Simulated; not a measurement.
# AgO: what the fields show

The calculation's input:

```
crystal:
  lattice:
    - [3.3310202863, 0.0, 0.0]
    - [-1.6655101431, 2.8847481884, 0.0]
    - [0.0, 0.0, 8.1912245759]
  atoms:
    - { symbol: Ag, position: [0.6992857926, 0.6992857926, 0.0] }
    - { symbol: Ag, position: [0.3007142074, 0.0, 0.6666666667] }
    - { symbol: Ag, position: [0.0, 0.3007142074, 0.3333333333] }
    - { symbol: O, position: [0.5669189172, 0.5669189172, 0.5] }
    - { symbol: O, position: [0.4330810828, 0.0, 0.1666666667] }
    - { symbol: O, position: [0.0, 0.4330810828, 0.8333333333] }
basis:
  ecutwfc: 420
kpoints:
  mp_grid: { grid: [12, 12, 4] }
  band_path:
    path:
      - [[0.0, 0.0, 0.0], [0.5, 0.0, 0.0], [0.33333333, 0.33333333, 0.0], [0.0, 0.0, 0.0], [0.0, 0.0, 0.5], [0.5, 0.0, 0.5], [0.33333333, 0.33333333, 0.5], [0.0, 0.0, 0.5]]
      - [[0.5, 0.0, 0.5], [0.5, 0.0, 0.0]]
      - [[0.33333333, 0.33333333, 0.5], [0.33333333, 0.33333333, 0.0]]
    npoints: 14
hamiltonian:
  xc: pbe
scf:
  occupations: { method: gaussian, width: 0.1 }
  n_extra_bands: 15
output:
  forces: true
  stress: true
  eigenvalues: true
  populations: true
  dos: { projected: true, de: 0.02, nscf_kmesh: { grid: [15, 15, 5] } }
  bader: true
  write_density: true
  write_potential: true
  elf: true
  volumetric_format: npy
```

Launched as:

```sh
dft run input.yaml --threads 1 --pin off --max-ram 2560MiB --backend cpu --events-out ev --progress --plain --runs-dir out
```

Below, planes, directions and counts refer to the conventional cell (a = 3.33 Å, b = 3.33 Å, c = 8.19 Å, α = 90.00°, β = 90.00°, γ = 120.00°).

Space group P3₂21; a structure from a database of computed crystals, not necessarily the ambient phase; a generated structure, not necessarily the stable one; computed without spin polarisation.

All numbers below come from DFT PBE, scalar-relativistic, plane waves, PAW.

In a PAW calculation such maps are meaningful between the atoms, not at the nuclei.

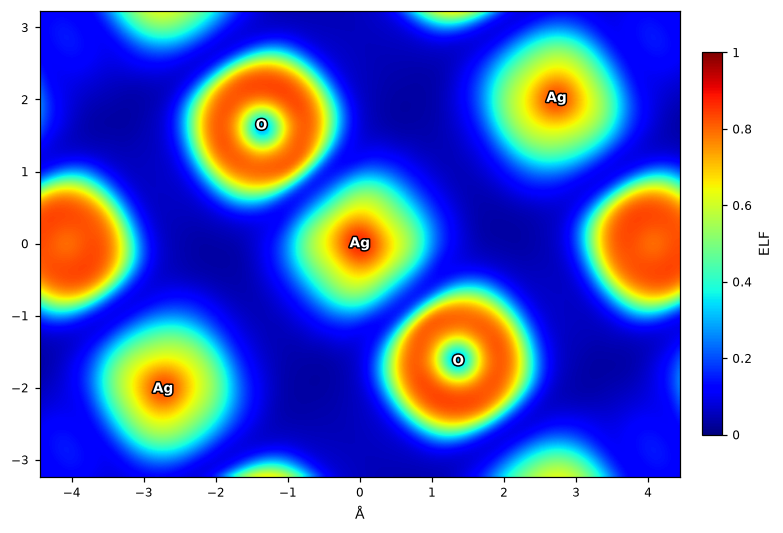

Figure 1. ELF on the (110) plane of the conventional cell.

### Describe what can be read from this map.

The plane passes through Ag and O nuclei.
Atoms just off the plane (O, 0.4 Å away) can leave unmarked features too.
Ag–O (2.13 Å): the ELF peaks at about 0.80 in the valence shell of O, 0.6 Å from its nucleus, and drops to about 0.15 between the two atoms (no localised pair shows between them).
The features right at Ag lie inside the PAW spheres, where the map follows smoothed inner orbitals and isn't to be read closely.

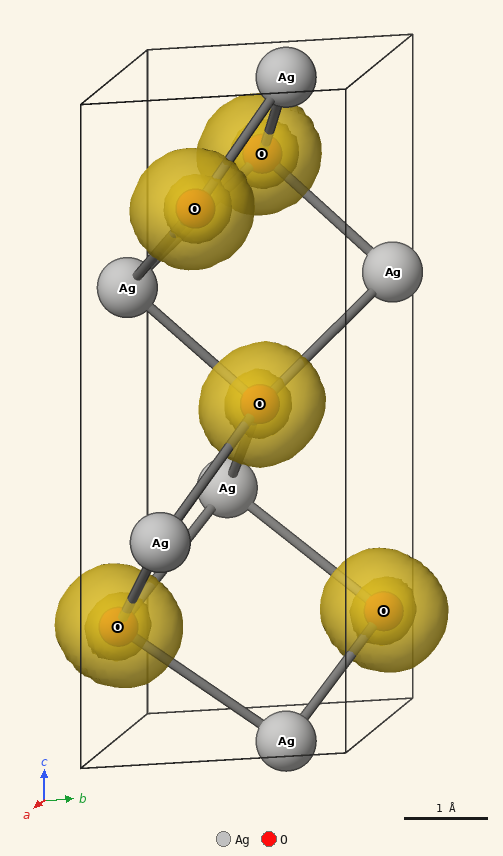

Figure 2. Isosurface of the electron localisation function at 0.75 (yellow), seen slightly off an axis. Core shells and regions of very low density are left out. Sticks mark near contacts.

### Describe the localisation domains.

The ELF exceeds this value in three regions wrapped around O (the valence shell of each), counted in one cell of 6 atoms. Regions shared between cells count once. Profiles from the grid: Ag–O (2.45 Å): the ELF is about 0.10 at the midpoint: no localised pair shows between them.

### Metal or insulator at this level of theory?

It is gapless in this calculation (a metal or semimetal).

### What Bader charges does the calculation give?

Electrons move from Ag towards O. Bader charges: Ag +0.88 and O −0.88 e.

Timing: the PBE single point behind this (6 atoms in its input) took 1.8 min (wall time) on one thread of AMD EPYC 7B13 (Zen 3), with a peak memory of 0.63 GiB. The host was shared, so the time is rough. The program was a development build.
